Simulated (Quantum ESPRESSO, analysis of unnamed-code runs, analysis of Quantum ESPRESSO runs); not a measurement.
# Substitutional Se in Si: charge-transition level against experiment (Quantum ESPRESSO), part 3 of 6

Subject: substitutional Se in Si. Wanted: its charge-transition level, in one set-up (PBE, GBRV 1.5 PBE, 64-site cell, measured lattice, k: the zone centre alone then 2x2x2 shifted, dielectric constants 11.7 and 11.7 (handbook)). The model is a cell of 64 host atoms with 1 Si taken out and 1 Se put in. The level is the Fermi energy at which two charge states have equal formation energy, after a correction for the images of the charge. The measured lattice removes the functional's error in the volume.

Quantum ESPRESSO 7.5; PBE, GBRV 1.5 PBE, 64-site cell, measured lattice, k: the zone centre alone then 2x2x2 shifted, dielectric constants 11.7 and 11.7 (handbook).

So far: Starting point; Relaxation, charge +2; Single point, charge +2.

### 4. Relaxation, charge +1

Level of this step: Quantum ESPRESSO plane-wave DFT, PBE, GBRV 1.5 PBE potentials; relaxation of all atoms of a defect supercell (Quantum ESPRESSO).

Contents of pw.in:

```
&CONTROL
  calculation = 'relax'
  prefix = 'pwscf'
  outdir = './tmp'
  pseudo_dir = './pseudo'
  tprnfor = .true.
  disk_io = 'low'
  nstep = 70
  forc_conv_thr = 0.00078
  etot_conv_thr = 0.0001
/
&SYSTEM
  ibrav = 0
  nat = 64
  ntyp = 2
  ecutwfc = 45
  ecutrho = 360
  nbnd = 133
  occupations = 'smearing'
  smearing = 'fd'
  degauss = 0.00073499
  nspin = 2
  starting_magnetization(1) = 0.125
  starting_magnetization(2) = 0.0833
  tot_magnetization = 1
  tot_charge = 1
  nosym = .true.
/
&ELECTRONS
  conv_thr = 6d-08
  electron_maxstep = 100
  mixing_beta = 0.3
/
&IONS
  ion_dynamics = 'bfgs'
/
ATOMIC_SPECIES
Si    28.0850 si_pbe_v1.uspp.F.UPF
Se    78.9710 se_pbe_v1.uspp.F.UPF
CELL_PARAMETERS angstrom
  10.8619200000    0.0000000000    0.0000000000
   0.0000000000   10.8619200000    0.0000000000
   0.0000000000    0.0000000000   10.8619200000
ATOMIC_POSITIONS crystal
Si     0.0029375489   -0.0012579043    0.2533133489
Si    -0.0011417889    0.2477502753   -0.0038503058
[... 1 atom line left out ...]
Si     0.2522911974    0.2473342014    0.2529721591
Si     0.1274888955    0.1282582684    0.3729074218
Si     0.1281866819    0.3767602953    0.1278171291
[... 1 atom line left out ...]
Se     0.3738734004    0.3705467988    0.3752992828
[... 6 atom lines left out ...]
Si     0.3781258026    0.1282775593    0.6241773453
[... 5 atom lines left out ...]
Si     0.1280786771    0.6269802320    0.3722089024
[... 1 atom line left out ...]
Si     0.3775542089    0.6216440845    0.1231551028
[... 3 atom lines left out ...]
Si     0.2535597821    0.4977537350    0.5018633418
[... 3 atom lines left out ...]
Si     0.3714739708    0.6227803550    0.6269570619
[... 10 atom lines left out ...]
Si     0.5026371628    0.2465854666    0.4983949667
[... 3 atom lines left out ...]
Si     0.6223127647    0.3787194451    0.6246335416
[... 2 atom lines left out ...]
Si     0.4998224289    0.5011416171    0.2455441077
[... 14 atom lines left out ...]
Si     0.8780285850    0.8766459306    0.8719490357
K_POINTS gamma
```

The run is started by

```console
$ OMP_NUM_THREADS=1 mpirun -n 4 pw.x -in pw.in > pw.out
```

The program printed:

```text
[shortened: banners, details of potentials and solvers, and blank lines are left out]
[banner, memory and clock lines left out]
     gamma-point specific algorithms are used
     bravais-lattice index     =            0
     lattice parameter (alat)  =      20.5261  a.u.
     unit-cell volume          =    8648.0143 (a.u.)^3
     number of atoms/cell      =           64
     number of atomic types    =            2
     number of electrons       =       257.00 (up: 129.00, down: 128.00)
     number of Kohn-Sham states=          133
     kinetic-energy cutoff     =      45.0000  Ry
     charge density cutoff     =     360.0000  Ry
     scf convergence threshold =      6.0E-08
     mixing beta               =       0.3000
     number of iterations used =            8  plain     mixing
     energy convergence thresh.=      1.0E-04
     force convergence thresh. =      7.8E-04
     Exchange-correlation= SLA  PW   PBE  PBE
                           (   1   4   3   4   0   0   0)
     nstep                     =           70
     crystal axes: (cart. coord. in units of alat)
               a(1) = (   1.000000   0.000000   0.000000 )
               a(2) = (   0.000000   1.000000   0.000000 )
               a(3) = (   0.000000   0.000000   1.000000 )
     PseudoPot. # 1 for Si read from file:
     si_pbe_v1.uspp.F.UPF
     Pseudo is Ultrasoft + core correction, Zval =  4.0
[...]
PseudoPot. # 2 for Se read from file:
     se_pbe_v1.uspp.F.UPF
     Pseudo is Ultrasoft + core correction, Zval =  6.0
[...]
atomic species   valence    mass     pseudopotential
     Si                4.00    28.08500     Si( 1.00)
     Se                6.00    78.97100     Se( 1.00)
     Starting magnetic structure
     atomic species   magnetization
     Si              0.125
     Se              0.083
     No symmetry found
     site n.     atom                  positions (alat units)
         1        Si     tau(   1) = (   0.0029375  -0.0012579   0.2533133  )
         2        Si     tau(   2) = (  -0.0011418   0.2477503  -0.0038503  )
         3        Si     tau(   3) = (   0.2516331  -0.0005723  -0.0042656  )
         4        Si     tau(   4) = (   0.2522912   0.2473342   0.2529722  )
         5        Si     tau(   5) = (   0.1274889   0.1282583   0.3729074  )
         6        Si     tau(   6) = (   0.1281867   0.3767603   0.1278171  )
         7        Si     tau(   7) = (   0.3741122   0.1274760   0.1212223  )
         8        Se     tau(   8) = (   0.3738734   0.3705468   0.3752993  )
[...]
number of k points=     1  Fermi-Dirac smearing, width (Ry)=  0.0007
                       cart. coord. in units 2pi/alat
        k(    1) = (   0.0000000   0.0000000   0.0000000), wk =   1.0000000
     Dense  grid:   498462 G-vectors     FFT dimensions: ( 125, 125, 125)
     Smooth grid:   175982 G-vectors     FFT dimensions: (  90,  90,  90)
     Generating pointlists ...
     new r_m :   0.0864 (alat units)  1.7743 (a.u.) for type    1
     new r_m :   0.0874 (alat units)  1.7947 (a.u.) for type    2
     starting charge     257.9576, renormalised to     257.0000
     Self-consistent Calculation
     iteration #  1     ecut=    45.00 Ry     beta= 0.30
     total energy              =    -647.90002528 Ry
     estimated scf accuracy    <       2.39214711 Ry
     total magnetization       =     1.00 Bohr mag/cell
     absolute magnetization    =     1.33 Bohr mag/cell
     iteration #  2     ecut=    45.00 Ry     beta= 0.30
     total energy              =    -647.95152337 Ry
     estimated scf accuracy    <       0.92352167 Ry
     total magnetization       =     1.00 Bohr mag/cell
[...]
c_bands:  1 eigenvalues not converged
[...]
iteration # 10     ecut=    45.00 Ry     beta= 0.30
     total energy              =    -648.00508448 Ry
     estimated scf accuracy    <       0.00001512 Ry
     total magnetization       =     1.00 Bohr mag/cell
     absolute magnetization    =     1.17 Bohr mag/cell
[... 140 further cycles ...]
     iteration #  9     ecut=    45.00 Ry     beta= 0.30
     Magnetic moment per site  (integrated on atomic sphere of radius R)
     atom   1 (R=0.086)  charge=  1.6625  magn=  0.0036
     atom   2 (R=0.086)  charge=  1.6629  magn=  0.0035
     atom   3 (R=0.086)  charge=  1.6622  magn=  0.0036
     atom   4 (R=0.086)  charge=  1.6284  magn=  0.0400
     atom   5 (R=0.086)  charge=  1.6698  magn= -0.0004
     atom   6 (R=0.086)  charge=  1.6698  magn= -0.0004
     atom   7 (R=0.086)  charge=  1.6695  magn= -0.0004
     atom   8 (R=0.087)  charge=  3.1605  magn=  0.0301
[...]
End of self-consistent calculation
 ------ SPIN UP ------------
          k = 0.0000 0.0000 0.0000 ( 21934 PWs)   bands (ev):
    -8.2550  -5.6066  -4.6744  -4.6731  -4.6727  -4.5928  -4.5906  -4.3243
    -3.7737  -3.7722  -3.7712  -3.6587  -3.6571  -3.6563  -3.6545  -3.6540
    -3.6532  -3.6001  -3.5977  -3.3685  -3.3676  -3.3666  -3.3545  -2.5576
    -1.6611  -1.6600  -1.6592  -1.5809  -1.5797  -1.4138  -1.4110  -1.4104
    -1.4100  -1.4096  -1.4090  -1.4082  -1.3662  -1.3652  -1.3651  -1.3536
    -1.3517  -0.8520  -0.7400  -0.7389  -0.7387   0.3367   0.6553   0.6558
     0.6579   0.7782   0.7787   0.7789   0.7795   0.7796   0.7803   0.8066
     0.8072   1.7265   1.7276   1.7290   2.3693   2.3696   2.3710   2.3879
[...]
------ SPIN DOWN ----------
          k = 0.0000 0.0000 0.0000 ( 21934 PWs)   bands (ev):
    -8.2157  -5.5945  -4.6497  -4.6483  -4.6480  -4.5847  -4.5825  -4.3173
    -3.7386  -3.7369  -3.7360  -3.6504  -3.6488  -3.6479  -3.6450  -3.6445
    -3.6436  -3.5915  -3.5890  -3.3602  -3.3593  -3.3583  -3.3444  -2.5099
    -1.6239  -1.6230  -1.6220  -1.5741  -1.5729  -1.4054  -1.4044  -1.4040
    -1.4037  -1.3965  -1.3959  -1.3949  -1.3586  -1.3577  -1.3576  -1.3461
    -1.3442  -0.8190  -0.7268  -0.7256  -0.7255   0.3626   0.6744   0.6748
     0.6770   0.7845   0.7851   0.7858   0.7916   0.7921   0.7928   0.8192
     0.8198   1.7975   1.7988   1.8000   2.3800   2.3803   2.3818   2.4118
[...]
the spin up/dw Fermi energies are     6.6675    6.3149 ev
!    total energy              =    -648.12589431 Ry
     estimated scf accuracy    <          1.5E-10 Ry
     smearing contrib. (-TS)   =      -0.00000145 Ry
     internal energy E=F+TS    =    -648.12589285 Ry
     The total energy is F=E-TS. E is the sum of the following terms:
     one-electron contribution =     162.14831647 Ry
     hartree contribution      =      38.00003991 Ry
     xc contribution           =    -300.99578555 Ry
     ewald contribution        =    -547.27846368 Ry
     total magnetization       =     1.00 Bohr mag/cell
     absolute magnetization    =     1.20 Bohr mag/cell
     convergence has been achieved in   9 iterations
     Forces acting on atoms (cartesian axes, Ry/au):
     atom    1 type  1   force =    -0.00006777   -0.00028664    0.00003907
     atom    2 type  1   force =    -0.00027744    0.00065049   -0.00008029
     atom    3 type  1   force =     0.00040247    0.00002785    0.00003032
     atom    4 type  1   force =    -0.00012437    0.00002882   -0.00056688
     atom    5 type  1   force =     0.00011061   -0.00017830    0.00025038
     atom    6 type  1   force =     0.00002757    0.00041085    0.00039041
     atom    7 type  1   force =     0.00028273    0.00016165   -0.00012434
     atom    8 type  2   force =     0.00028361    0.00050245   -0.00026334
[...]
Total force =     0.003896     Total SCF correction =     0.000020
     Energy error            =      3.9E-05 Ry
     Gradient error          =      9.2E-04 Ry/Bohr
     number of scf cycles    =  16
     number of bfgs steps    =  15
     energy             old  =    -648.1258552255 Ry
     energy             new  =    -648.1258943076 Ry
     CASE: energy            _new < energy            _old
     new trust radius        =       0.0049076704 bohr
     new conv_thr            =       0.0000000006 Ry
ATOMIC_POSITIONS (crystal)
Si              -0.0000804625       -0.0003629830        0.2489774189
Si               0.0001511396        0.2486125865       -0.0005675263
Si               0.2490407579       -0.0005772096       -0.0005095773
Si               0.2398636028        0.2394999266        0.2398449557
Si               0.1232078122        0.1232114519        0.3768381053
Si               0.1235967042        0.3763824980        0.1229274355
Si               0.3766544284        0.1229420324        0.1231058438
Se               0.3750335757        0.3745099242        0.3748648007
[...]
Generating pointlists ...
     Self-consistent Calculation
     iteration #  1     ecut=    45.00 Ry     beta= 0.30
     total energy              =    -648.12592362 Ry
     estimated scf accuracy    <       0.00001182 Ry
     total magnetization       =     1.00 Bohr mag/cell
     absolute magnetization    =     1.20 Bohr mag/cell
     iteration #  2     ecut=    45.00 Ry     beta= 0.30
     total energy              =    -648.12592416 Ry
     estimated scf accuracy    <       0.00000414 Ry
     total magnetization       =     1.00 Bohr mag/cell
[...]
iteration #  8     ecut=    45.00 Ry     beta= 0.30
     total energy              =    -648.12592457 Ry
     estimated scf accuracy    <          3.2E-09 Ry
     total magnetization       =     1.00 Bohr mag/cell
     absolute magnetization    =     1.20 Bohr mag/cell
     iteration #  9     ecut=    45.00 Ry     beta= 0.30
     Magnetic moment per site  (integrated on atomic sphere of radius R)
     atom   1 (R=0.086)  charge=  1.6624  magn=  0.0036
     atom   2 (R=0.086)  charge=  1.6628  magn=  0.0035
     atom   3 (R=0.086)  charge=  1.6621  magn=  0.0036
     atom   4 (R=0.086)  charge=  1.6285  magn=  0.0401
     atom   5 (R=0.086)  charge=  1.6696  magn= -0.0004
     atom   6 (R=0.086)  charge=  1.6698  magn= -0.0004
     atom   7 (R=0.086)  charge=  1.6697  magn= -0.0004
     atom   8 (R=0.087)  charge=  3.1603  magn=  0.0300
[...]
End of self-consistent calculation
 ------ SPIN UP ------------
          k = 0.0000 0.0000 0.0000 ( 21934 PWs)   bands (ev):
    -8.2523  -5.6064  -4.6739  -4.6734  -4.6732  -4.5928  -4.5919  -4.3246
    -3.7734  -3.7723  -3.7721  -3.6580  -3.6570  -3.6565  -3.6541  -3.6536
    -3.6532  -3.6010  -3.5992  -3.3670  -3.3665  -3.3662  -3.3552  -2.5598
    -1.6608  -1.6605  -1.6601  -1.5807  -1.5805  -1.4137  -1.4103  -1.4101
    -1.4095  -1.4090  -1.4084  -1.4079  -1.3659  -1.3655  -1.3653  -1.3532
    -1.3522  -0.8522  -0.7396  -0.7393  -0.7390   0.3369   0.6566   0.6569
     0.6580   0.7779   0.7786   0.7787   0.7789   0.7796   0.7802   0.8069
     0.8070   1.7271   1.7278   1.7290   2.3691   2.3692   2.3702   2.3884
[...]
------ SPIN DOWN ----------
          k = 0.0000 0.0000 0.0000 ( 21934 PWs)   bands (ev):
    -8.2129  -5.5944  -4.6491  -4.6486  -4.6484  -4.5847  -4.5838  -4.3177
    -3.7383  -3.7371  -3.7368  -3.6496  -3.6487  -3.6482  -3.6445  -3.6440
    -3.6436  -3.5923  -3.5905  -3.3587  -3.3583  -3.3580  -3.3451  -2.5120
    -1.6237  -1.6234  -1.6228  -1.5738  -1.5737  -1.4048  -1.4042  -1.4041
    -1.4035  -1.3958  -1.3950  -1.3944  -1.3583  -1.3580  -1.3578  -1.3458
    -1.3448  -0.8191  -0.7264  -0.7261  -0.7258   0.3628   0.6756   0.6759
     0.6770   0.7842   0.7851   0.7854   0.7913   0.7918   0.7927   0.8194
     0.8196   1.7982   1.7990   1.8001   2.3798   2.3799   2.3809   2.4124
[...]
the spin up/dw Fermi energies are     6.6665    6.3144 ev
!    total energy              =    -648.12592457 Ry
     estimated scf accuracy    <          2.5E-10 Ry
     smearing contrib. (-TS)   =      -0.00000151 Ry
     internal energy E=F+TS    =    -648.12592305 Ry
     The total energy is F=E-TS. E is the sum of the following terms:
     one-electron contribution =     162.14650503 Ry
     hartree contribution      =      38.00101955 Ry
     xc contribution           =    -300.99592994 Ry
     ewald contribution        =    -547.27751769 Ry
     total magnetization       =     1.00 Bohr mag/cell
     absolute magnetization    =     1.20 Bohr mag/cell
     convergence has been achieved in   9 iterations
     Forces acting on atoms (cartesian axes, Ry/au):
     atom    1 type  1   force =    -0.00000885    0.00000402   -0.00011097
     atom    2 type  1   force =     0.00006281    0.00024667    0.00010336
     atom    3 type  1   force =     0.00008815   -0.00006788   -0.00000617
     atom    4 type  1   force =     0.00006730    0.00009848   -0.00022472
     atom    5 type  1   force =    -0.00010786   -0.00016387    0.00027249
     atom    6 type  1   force =    -0.00013912    0.00024246   -0.00003895
     atom    7 type  1   force =     0.00026730   -0.00003039   -0.00016100
     atom    8 type  2   force =     0.00012009    0.00028656   -0.00015200
[...]
Total force =     0.003456     Total SCF correction =     0.000028
     Energy error            =      3.0E-05 Ry
     Gradient error          =      6.2E-04 Ry/Bohr
     bfgs converged in  17 scf cycles and  16 bfgs steps
     (criteria: energy <  1.0E-04 Ry, force <  7.8E-04 Ry/Bohr)
     End of BFGS Geometry Optimization
     Final energy             =    -648.1259245679 Ry
Begin final coordinates
ATOMIC_POSITIONS (crystal)
Si              -0.0000804625       -0.0003629830        0.2489774189
Si               0.0001511396        0.2486125865       -0.0005675263
Si               0.2490407579       -0.0005772096       -0.0005095773
Si               0.2398636028        0.2394999266        0.2398449557
Si               0.1232078122        0.1232114519        0.3768381053
Si               0.1235967042        0.3763824980        0.1229274355
Si               0.3766544284        0.1229420324        0.1231058438
Se               0.3750335757        0.3745099242        0.3748648007
[...]
End final coordinates
```

Step by step:

| step | energy less that of the first step (eV) |
| --- | --- |
| 0 | 0.0000 |
| 1 | -0.8443 |
| 2 | -1.3170 |
| 3 | -1.5152 |
| 4 | -1.5611 |
| 5 | -1.6052 |
| 6 | -1.6241 |
| 7 | -1.6300 |
| 8 | -1.6349 |
| 9 | -1.6381 |
| 10 | -1.6392 |
| 11 | -1.6403 |
| 12 | -1.6415 |
| 13 | -1.6426 |
| 14 | -1.6431 |
| 15 | -1.6436 |
| 16 | -1.6440 |

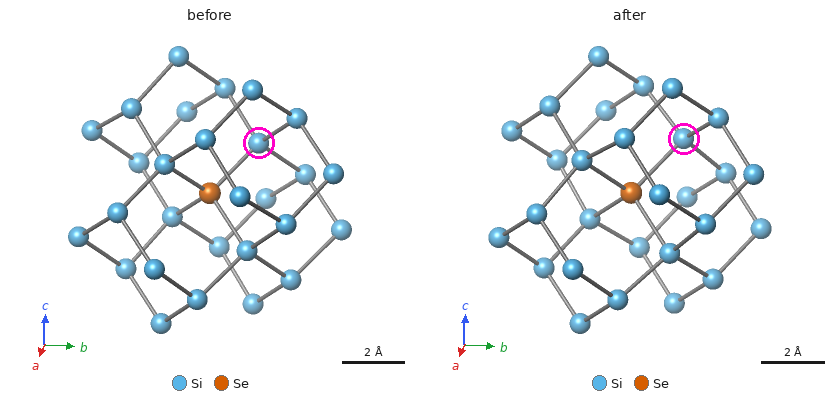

Before and after: the atoms that start within 5 Å of the centre. Si27, which moves most, is ringed if it is among them.

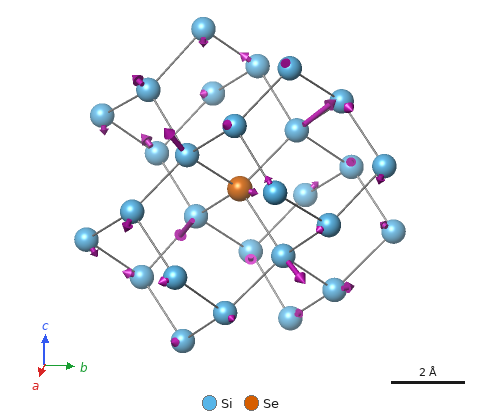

Displacements in the relaxation near the centre, exaggerated; the longest in the cell stands for 0.22 Å.

The atoms that moved most (Å):

| atom | dx | dy | dz | length |
| --- | --- | --- | --- | --- |
| Si27 | -0.150 | 0.130 | 0.084 | 0.216 |
| Si4 | -0.135 | -0.085 | -0.143 | 0.214 |
| Si42 | 0.082 | -0.077 | 0.124 | 0.167 |
| Si49 | 0.112 | 0.095 | -0.063 | 0.159 |
| Si5 | -0.047 | -0.055 | 0.043 | 0.084 |
| Si15 | -0.054 | -0.056 | 0.025 | 0.082 |
| Si6 | -0.050 | -0.004 | -0.053 | 0.073 |
| Si37 | -0.011 | -0.019 | -0.066 | 0.070 |

Neighbours of Se8 at the end:

| atom | distance (Å) |
| --- | --- |
| Si42 | 2.540 |
| Si4 | 2.541 |
| Si27 | 2.542 |
| Si49 | 2.543 |
| Si15 | 3.863 |
| Si37 | 3.864 |
| Si46 | 3.864 |
| Si5 | 3.864 |
| Si31 | 3.865 |
| Si14 | 3.865 |
| Si38 | 3.865 |
| Si21 | 3.865 |
| Si7 | 3.866 |
| Si6 | 3.866 |
| Si53 | 3.867 |
| Si23 | 3.867 |

This step gave:

- total moment: 1.0000 μB
- integral of the absolute spin density: 1.202 μB

First to last step the energy falls by 1.644 eV; the largest move, 0.22 Å, is that of Si27 and 1 other atom alike. Judged within 0.08 Å, the space group went from P1 to P-43m.

(Continued in part 4 of 6.)

[Logs are printed without paths, hosts, clocks, repeated set-up lines and the standing remarks that a program may print on its own settings, such as how far it seeks lower states.]

[Hosts, paths, dates, database ids (printed as entryN), source tags and the programs' standing remarks are cut or masked in the printed files.]

[For some hosts the program warned that the k-mesh of the response run may be too coarse for force constants and the static dielectric constant; such warnings are not shown here.]
